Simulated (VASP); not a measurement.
**A few sheets of TaSe2: relaxation and electronic structure**

Wanted: how a few sheets of TaSe2 relaxes, and what it costs to take an electron out.

Main program and level: VASP 6.6.1; LDA; plane waves and PAW (Se, Ta).

## (1) Set-up

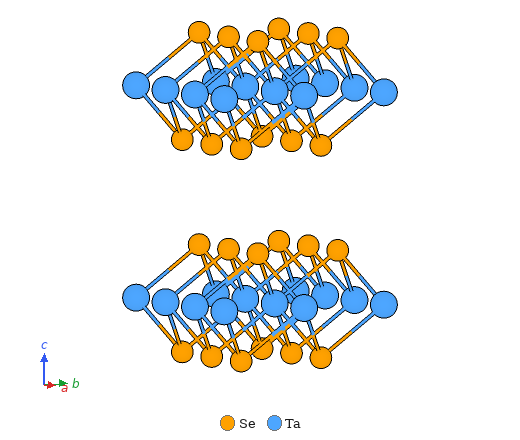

The cell as given, from the side, with the c axis up (selenium orange, tantalum blue). 3×2×1 cells are drawn. Some periodic images of atoms are drawn too.

The cell holds 6 atoms: 4 Se and 2 Ta. Its edges and angles: a = 3.510 Å, b = 3.510 Å, c = 24.855 Å, α = 90.0°, β = 90.0°, γ = 120.0°. It derives from TaSe2. a few sheets cut from a layered arrangement of the crystal. Vacuum lies along c.

Structure file:

```xyz
6
Lattice="3.5098 0.0000 0.0000 -1.7549 3.0396 0.0000 0.0000 0.0000 24.8546" Properties=species:S:1:pos:R:3
Se    0.0000    2.0264   17.3546
Se    1.7549    1.0132   14.0996
Se    0.0000    2.0264   10.7550
Se    1.7549    1.0132    7.5000
Ta    0.0000    0.0000   15.7271
Ta    0.0000    0.0000    9.1275
```

## (2) Surface relaxation

All atoms relax at the fixed cell.

Contents of INCAR:

```
SYSTEM = TaSe2
PREC = Normal
ENCUT = 300
EDIFF = 1E-05
NELM = 120
ISMEAR = 0
SIGMA = 0.05
LREAL = .FALSE.
ALGO = Fast
GGA = CA
NBANDS = 23
LORBIT = 11
LWAVE = .FALSE.
LCHARG = .FALSE.
KPAR = 2
IBRION = 2
NSW = 40
ISIF = 2
EDIFFG = -0.03
POTIM = 0.4
MAXMIX = 40
IDIPOL = 3
LDIPOL = .TRUE.
DIPOL = 0.5 0.5 0.5
```

Contents of POSCAR:

```
TaSe2
1.0
    3.5098476790      0.0000000000      0.0000000000
   -1.7549238390      3.0396172530      0.0000000000
    0.0000000000      0.0000000000     24.8546169610
Se Ta
4 2
Direct
    0.3333333330      0.6666666670      0.6982451990
    0.6666666670      0.3333333330      0.5672828860
    0.3333333330      0.6666666670      0.4327171140
    0.6666666670      0.3333333330      0.3017548010
    0.0000000000      0.0000000000      0.6327640430
    0.0000000000      0.0000000000      0.3672359570
```

Contents of KPOINTS:

```
Automatic mesh
0
Gamma
9 9 1
0 0 0
```

Potentials, in the order of the species: Se and Ta (LDA family, release 64).

The run is started by

```bash
> mpirun -np 2 vasp_std
```

What it wrote:

```text
[banner, memory and clock lines left out]
running    2 mpi-ranks, on    1 nodes
 distrk:  each k-point on    1 cores,    2 groups
 distr:  one band on    1 cores,    1 groups

 POSCAR found type information on POSCAR SeTa
 POSCAR found :  2 types and       6 ions
 LDA part: xc-table for (Slater(with rela. corr.)+CA(PZ))
 , standard interpolation
 POSCAR, INCAR and KPOINTS ok, starting setup
 FFT: planning ... GRIDC
 FFT: planning ... GRID_SOFT
 FFT: planning ... GRID
 WAVECAR not read
 entering main loop
       N       E                     dE             d eps       ncg     rms          rms(c)
DAV:   1     0.166185075330E+03    0.16619E+03   -0.92995E+03   552   0.744E+02
DAV:   2    -0.300087089270E+02   -0.19619E+03   -0.19087E+03   827   0.175E+02
DAV:   3    -0.490852710771E+02   -0.19077E+02   -0.18824E+02   713   0.633E+01
DAV:   4    -0.495724858451E+02   -0.48721E+00   -0.48494E+00   717   0.114E+01
DAV:   5    -0.495870334806E+02   -0.14548E-01   -0.14539E-01   769   0.185E+00    0.219E+01
RMM:   6    -0.471485639668E+02    0.24385E+01   -0.78597E+00   558   0.994E+00    0.101E+01
RMM:   7    -0.468905698354E+02    0.25799E+00   -0.18661E+00   562   0.600E+00    0.252E+00
RMM:   8    -0.469002788108E+02   -0.97090E-02   -0.46899E-01   601   0.272E+00    0.642E-01
RMM:   9    -0.468989513017E+02    0.13275E-02   -0.63916E-02   580   0.113E+00    0.314E-01
RMM:  10    -0.469003715863E+02   -0.14203E-02   -0.20816E-02   677   0.549E-01    0.106E-01
RMM:  11    -0.469006532787E+02   -0.28169E-03   -0.35359E-03   647   0.242E-01    0.834E-02
RMM:  12    -0.469009077759E+02   -0.25450E-03   -0.14472E-03   570   0.150E-01    0.723E-02
RMM:  13    -0.469008709770E+02    0.36799E-04   -0.38884E-04   584   0.830E-02    0.141E-02
RMM:  14    -0.469010683002E+02   -0.19732E-03   -0.14739E-04   572   0.407E-02    0.675E-03
RMM:  15    -0.469011730138E+02   -0.10471E-03   -0.68038E-05   464   0.258E-02    0.151E-02
RMM:  16    -0.469012356798E+02   -0.62666E-04   -0.48075E-05   457   0.254E-02    0.681E-03
RMM:  17    -0.469012564602E+02   -0.20780E-04   -0.11444E-05   360   0.126E-02    0.582E-03
RMM:  18    -0.469012913791E+02   -0.34919E-04   -0.56108E-06   349   0.929E-03    0.198E-03
RMM:  19    -0.469013148816E+02   -0.23503E-04   -0.25977E-06   280   0.619E-03    0.286E-03
RMM:  20    -0.469013250036E+02   -0.10122E-04   -0.10054E-06   202   0.457E-03    0.136E-03
RMM:  21    -0.469013293592E+02   -0.43556E-05   -0.94141E-07   225   0.470E-03
   1 F= -.46901329E+02 E0= -.46897960E+02  d E =-.469013E+02
 curvature:   0.00 expect dE= 0.000E+00 dE for cont linesearch  0.000E+00
 trial: gam= 0.00000 g(F)=  0.124E-01 g(S)=  0.000E+00 ort = 0.000E+00 (trialstep = 0.100E+01)
 search vector abs. value=  0.124E-01
 bond charge predicted
       N       E                     dE             d eps       ncg     rms          rms(c)
DAV:   1    -0.469087332227E+02   -0.74082E-02   -0.42731E-01   720   0.308E+00    0.418E-01
RMM:   2    -0.469096551016E+02   -0.92188E-03   -0.19280E-02   552   0.689E-01    0.180E-01
RMM:   3    -0.469099834170E+02   -0.32832E-03   -0.32776E-03   569   0.279E-01    0.108E-01
RMM:   4    -0.469105665016E+02   -0.58308E-03   -0.79170E-04   573   0.134E-01    0.692E-02
RMM:   5    -0.469107727944E+02   -0.20629E-03   -0.60481E-04   587   0.954E-02    0.904E-02
RMM:   6    -0.469105282621E+02    0.24453E-03   -0.60864E-04   590   0.102E-01    0.197E-02
RMM:   7    -0.469105787755E+02   -0.50513E-04   -0.11522E-04   576   0.436E-02    0.135E-02
RMM:   8    -0.469105986724E+02   -0.19897E-04   -0.12480E-05   338   0.175E-02    0.184E-03
RMM:   9    -0.469106034543E+02   -0.47819E-05   -0.29529E-06   317   0.841E-03
   2 F= -.46910603E+02 E0= -.46907399E+02  d E =-.927410E-02
[... from here on, the cycles between the ionic steps are left out ...]
   3 F= -.46913587E+02 E0= -.46910471E+02  d E =-.122579E-01
   4 F= -.46913584E+02 E0= -.46910461E+02  d E =-.122542E-01
   5 F= -.46914252E+02 E0= -.46911144E+02  d E =-.668085E-03
   6 F= -.46916050E+02 E0= -.46912892E+02  d E =-.246683E-02
   7 F= -.46919169E+02 E0= -.46915980E+02  d E =-.558539E-02
   8 F= -.46923331E+02 E0= -.46920056E+02  d E =-.974782E-02
   9 F= -.46922562E+02 E0= -.46919125E+02  d E =-.897865E-02
  10 F= -.46924453E+02 E0= -.46921108E+02  d E =-.108700E-01
  11 F= -.46924566E+02 E0= -.46921221E+02  d E =-.112317E-03
  12 F= -.46924903E+02 E0= -.46921561E+02  d E =-.449234E-03
  13 F= -.46925564E+02 E0= -.46922229E+02  d E =-.111060E-02
  14 F= -.46926889E+02 E0= -.46923562E+02  d E =-.243549E-02
  15 F= -.46929598E+02 E0= -.46926259E+02  d E =-.514474E-02
  16 F= -.46934712E+02 E0= -.46931333E+02  d E =-.102585E-01
  17 F= -.46944618E+02 E0= -.46941168E+02  d E =-.201646E-01
  18 F= -.46961816E+02 E0= -.46958183E+02  d E =-.373626E-01
  19 F= -.46968730E+02 E0= -.46964642E+02  d E =-.442762E-01
  20 F= -.46971940E+02 E0= -.46968071E+02  d E =-.474870E-01
  21 F= -.46972543E+02 E0= -.46968621E+02  d E =-.480891E-01
  22 F= -.46978757E+02 E0= -.46974913E+02  d E =-.621488E-02
 trial-energy change:   -0.006215  1 .order   -0.006255   -0.009704   -0.002806
 step:   0.8511(harm=  0.8383)  dis= 0.01988  next Energy=   -46.979355 (dE=-0.681E-02)
 bond charge predicted
       N       E                     dE             d eps       ncg     rms          rms(c)
DAV:   1    -0.469793222871E+02   -0.56680E-03   -0.13346E-01   566   0.171E+00    0.734E-02
RMM:   2    -0.469792897890E+02    0.32498E-04   -0.10653E-03   553   0.178E-01    0.351E-02
RMM:   3    -0.469793169950E+02   -0.27206E-04   -0.33729E-04   594   0.656E-02    0.159E-02
RMM:   4    -0.469793241484E+02   -0.71534E-05   -0.38559E-05   398   0.247E-02
  23 F= -.46979324E+02 E0= -.46975513E+02  d E =-.678157E-02
 curvature:  -0.74 expect dE=-0.453E-04 dE for cont linesearch -0.396E-05
 trial: gam= 0.01337 g(F)=  0.613E-04 g(S)=  0.000E+00 ort =-0.393E-03 (trialstep = 0.647E+00)
 search vector abs. value=  0.559E-04
 reached required accuracy - stopping structural energy minimisation
```

The job ended after 2.4 min (2 MPI ranks of AMD EPYC 7R43, shared host; peak memory 0.28 GiB; 4.7 min of CPU time).

The logs omit lines about the potential files and the build; timing stands in the text.

OUTCAR, selected parts (step 2):

```text
ion  position               nearest neighbor table
   1  0.333  0.667  0.698-   5 2.60   5 2.60   5 2.60
   2  0.667  0.333  0.567-   5 2.60   5 2.60   5 2.60
   3  0.333  0.667  0.433-   6 2.60   6 2.60   6 2.60
   4  0.667  0.333  0.302-   6 2.60   6 2.60   6 2.60
   5  0.000  0.000  0.633-   1 2.60   1 2.60   1 2.60   2 2.60   2 2.60   2 2.60
   6  0.000  0.000  0.367-   4 2.60   4 2.60   4 2.60   3 2.60   3 2.60   3 2.60

  LATTYP: Found a hexagonal cell.
 ALAT       =     3.5098476790
 C/A-ratio  =     7.0813947596

 Subroutine GETGRP returns: Found 12 space group operations
 (whereof 12 operations were pure point group operations)

The static configuration has the point symmetry D_3d.

 Found     12 irreducible k-points:

   k-points           NKPTS =     12   k-points in BZ     NKDIM =     12   number of bands    NBANDS=     23

   dimension x,y,z NGX =    16 NGY =   16 NGZ =  108
   dimension x,y,z NGXF=    32 NGYF=   32 NGZF=  216

   ENCUT  =  300.0 eV  22.05 Ry    4.70 a.u.   4.96  4.96 35.10*2*pi/ulx,y,z

   NELECT =      34.0000    total number of electrons

 k-points in reciprocal lattice and weights: Automatic mesh
   0.00000000  0.00000000  0.00000000       0.012
   0.11111111 -0.00000000  0.00000000       0.074
   0.22222222 -0.00000000  0.00000000       0.074
   0.33333333 -0.00000000  0.00000000       0.074
   0.44444444 -0.00000000  0.00000000       0.074
   0.11111111  0.11111111  0.00000000       0.074
   0.22222222  0.11111111  0.00000000       0.148
   0.33333333  0.11111111  0.00000000       0.148
   0.44444444  0.11111111  0.00000000       0.074
   0.22222222  0.22222222  0.00000000       0.074
   0.33333333  0.22222222  0.00000000       0.148
   0.33333333  0.33333333  0.00000000       0.025

 dipolmoment           0.000000      0.000000     -0.000000 electrons x Angstroem

 average (electrostatic) potential at core
       1 -64.6799       2 -64.8021       3 -64.8021       4 -64.6799       5 -43.0776
       6 -43.0776

 E-fermi :  -0.1677

 k-point     1 :       0.0000    0.0000    0.0000
  band No.  band energies     occupation
    ...
     12      -1.6558      2.00000
     13      -0.4385      2.00000
     14      -0.4385      2.00000
     15      -0.2904      1.99948
     16      -0.2904      1.99948
     17      -0.1164      0.14673
     18      -0.1164      0.14672
     19      -0.1006      0.05760
     20      -0.1006      0.05760
     21      -0.0139      0.00001
    ...

 k-point     2 :       0.1111   -0.0000    0.0000
  band No.  band energies     occupation
    ...
     13      -1.7303      2.00000
     14      -1.4323      2.00000
     15      -1.1958      2.00000
     16      -1.0640      2.00000
     17      -0.1707      1.06732
     18      -0.0407      0.00033
     19       0.5935      0.00000
     20       0.6341      0.00000
     21       0.6860      0.00000
     22       1.1742      0.00000
    ...

 k-point     3 :       0.2222   -0.0000    0.0000
  band No.  band energies     occupation
    ...
     14      -1.7942      2.00000
     15      -1.6384      2.00000
     16      -1.5619      2.00000
     17      -0.5864      2.00000
     18      -0.4405      2.00000
     19       1.0279      0.00000
     20       1.1997      0.00000
     21       1.3077      0.00000
     22       1.5740      0.00000
     23       2.8081      0.00000

  Total       -3.9979669     -3.9979669     -0.2484680     -0.0000000      0.0000000      0.0000000
  in kB      -24.1565844    -24.1565844     -1.5012978     -0.0000000      0.0000000      0.0000000
  external PRESSURE =     -16.6048222 kB  Pullay stress =       0.0000000 kB

  energy-cutoff  :      300.00
  volume of cell :      265.16
      direct lattice vectors                 reciprocal lattice vectors
     3.509847679  0.000000000  0.000000000     0.284912649  0.164494395  0.000000000
    -1.754923839  3.039617253  0.000000000     0.000000000  0.328988789  0.000000000
     0.000000000  0.000000000 24.854616961     0.000000000  0.000000000  0.040233973

 POSITION                                       TOTAL-FORCE (eV/Angst)
 -----------------------------------------------------------------------------------
     -0.00000      2.02641     17.02832         0.000000     -0.000000     -0.019997
      1.75492      1.01321     13.81672         0.000000     -0.000000      0.016980
     -0.00000      2.02641     11.03790         0.000000     -0.000000     -0.016980
      1.75492      1.01321      7.82630        -0.000000      0.000000      0.019997
     -0.00000      0.00000     15.42002         0.000000     -0.000000     -0.010280
      0.00000      0.00000      9.43460         0.000000     -0.000000      0.010280
 -----------------------------------------------------------------------------------
    total drift:                               -0.000000      0.000000     -0.000000

  FREE ENERGIE OF THE ION-ELECTRON SYSTEM (eV)
  ---------------------------------------------------
  free  energy   TOTEN  =       -46.9793241484 eV

  energy  without entropy=      -46.9717016999  energy(sigma->0) =      -46.97551292

 reached required accuracy - stopping structural energy minimisation

 vacuum level on the upper side and lower side of the slab         4.544         4.544

 total charge
# of ion       s       p       d       tot
------------------------------------------
    1        1.474   2.368   0.053   3.896
    2        1.475   2.363   0.058   3.895
    3        1.475   2.363   0.058   3.895
    4        1.474   2.368   0.053   3.896
    5        0.562   0.732   3.270   4.563
    6        0.562   0.732   3.270   4.563
--------------------------------------------------
tot          7.020  10.926   6.763  24.709

[... 3 further parts left out ...]
```

The data set Ta keeps the semicore shell frozen, which is cheaper and a little less accurate. The run keeps the 12 symmetry operations of its start, so it cannot find a distortion of lower symmetry.

Relaxation path (22 of 23):

```tsv
step	energy less that of the first step (eV)	largest force (eV/Å)
1	0.0000	0.3287
2	-0.0093	0.1780
3	-0.0123	0.0577
4	-0.0123	0.0584
5	-0.0129	0.0587
6	-0.0147	0.0779
7	-0.0178	0.1272
8	-0.0220	0.2606
9	-0.0212	0.5975
10	-0.0231	0.3883
11	-0.0232	0.3910
13	-0.0242	0.3921
14	-0.0256	0.3915
15	-0.0283	0.3927
16	-0.0334	0.3857
17	-0.0433	0.3814
18	-0.0605	0.3732
19	-0.0674	0.3799
20	-0.0706	0.3708
21	-0.0712	0.3733
22	-0.0774	0.1065
23	-0.0780	0.0200
```

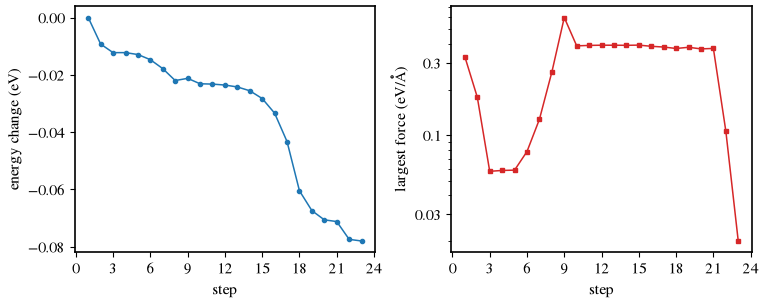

Energy and largest force along the relaxation.

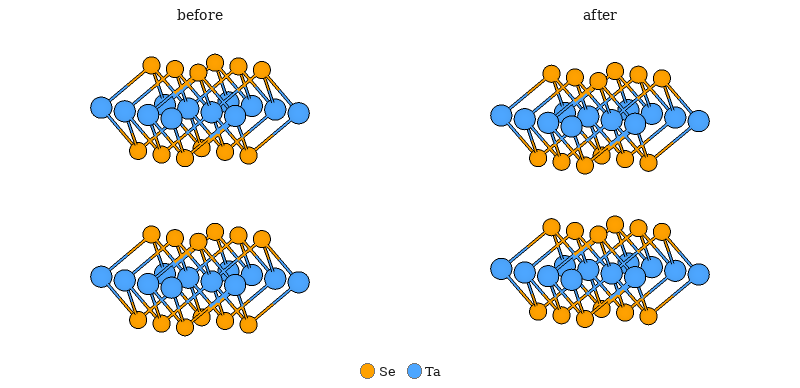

The structure before and after the relaxation, drawn at the same scale.

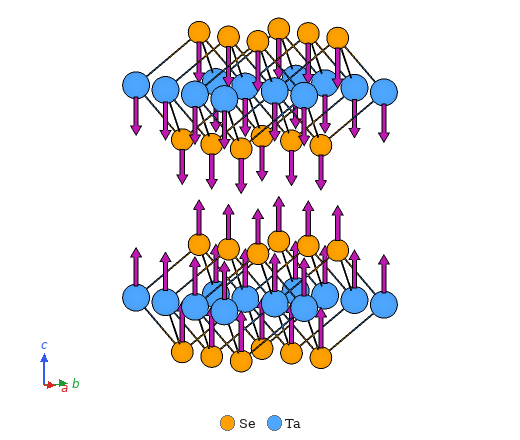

Displacements in the relaxation, exaggerated; the longest in the cell stands for 0.33 Å. 3×2×1 cells are drawn. Some periodic images of atoms are drawn too.

The atoms that moved most (Å):

```tsv
atom	dx	dy	dz	length
Se1	0.000	0.000	-0.326	0.326
Se4	0.000	0.000	0.326	0.326
Ta6	0.000	0.000	0.307	0.307
Ta5	0.000	0.000	-0.307	0.307
Se3	0.000	0.000	0.283	0.283
Se2	0.000	0.000	-0.283	0.283
```

The relaxed structure:

```cif
data_structure
_symmetry_space_group_name_H-M 'P 1'
_symmetry_Int_Tables_number 1
_cell_length_a 3.5098
_cell_length_b 3.5098
_cell_length_c 24.8546
_cell_angle_alpha 90.000
_cell_angle_beta 90.000
_cell_angle_gamma 120.000
_cell_volume 265.16
loop_
_atom_site_label
_atom_site_type_symbol
_atom_site_fract_x
_atom_site_fract_y
_atom_site_fract_z
_atom_site_occupancy
Se1 Se 0.33333 0.66667 0.68512 1
Se2 Se 0.66667 0.33333 0.55590 1
Se3 Se 0.33333 0.66667 0.44410 1
Se4 Se 0.66667 0.33333 0.31488 1
Ta5 Ta 0.00000 0.00000 0.62041 1
Ta6 Ta 0.00000 0.00000 0.37959 1
```

Numbers from this step:

| Property | Result |
| --- | --- |
| electronic cycles | 171 |
| electrons | 34 |
| free energy (TOTEN) | -46.98 eV |
| energy at zero smearing | -46.98 eV |
| Fermi energy | -0.1677 eV |
| metallic | yes |
| dipole moment | 0, 0, 0 e·Å |

The run ended after 23 ionic steps, 0.078 eV below its first step, once the forces on the free atoms met EDIFFG = -0.03.

(Part 1 of 3 ends here.)

[Lines on the potential files, build, host, timing and source positions are cut from VASP's logs without a mark.]

[Logs are printed without paths, hosts, clocks, repeated set-up lines and the standing remarks that a program may print on its own settings, such as how far it seeks lower states.]

[Hosts, paths, dates, database ids (printed as entryN), source tags and the programs' standing remarks are cut or masked in the printed files.]

[Runs that stopped without an error message from VASP are left out.]

[In band tables of VASP the shares of atoms and orbitals are scaled to a sum of 1 inside the atoms' spheres.]
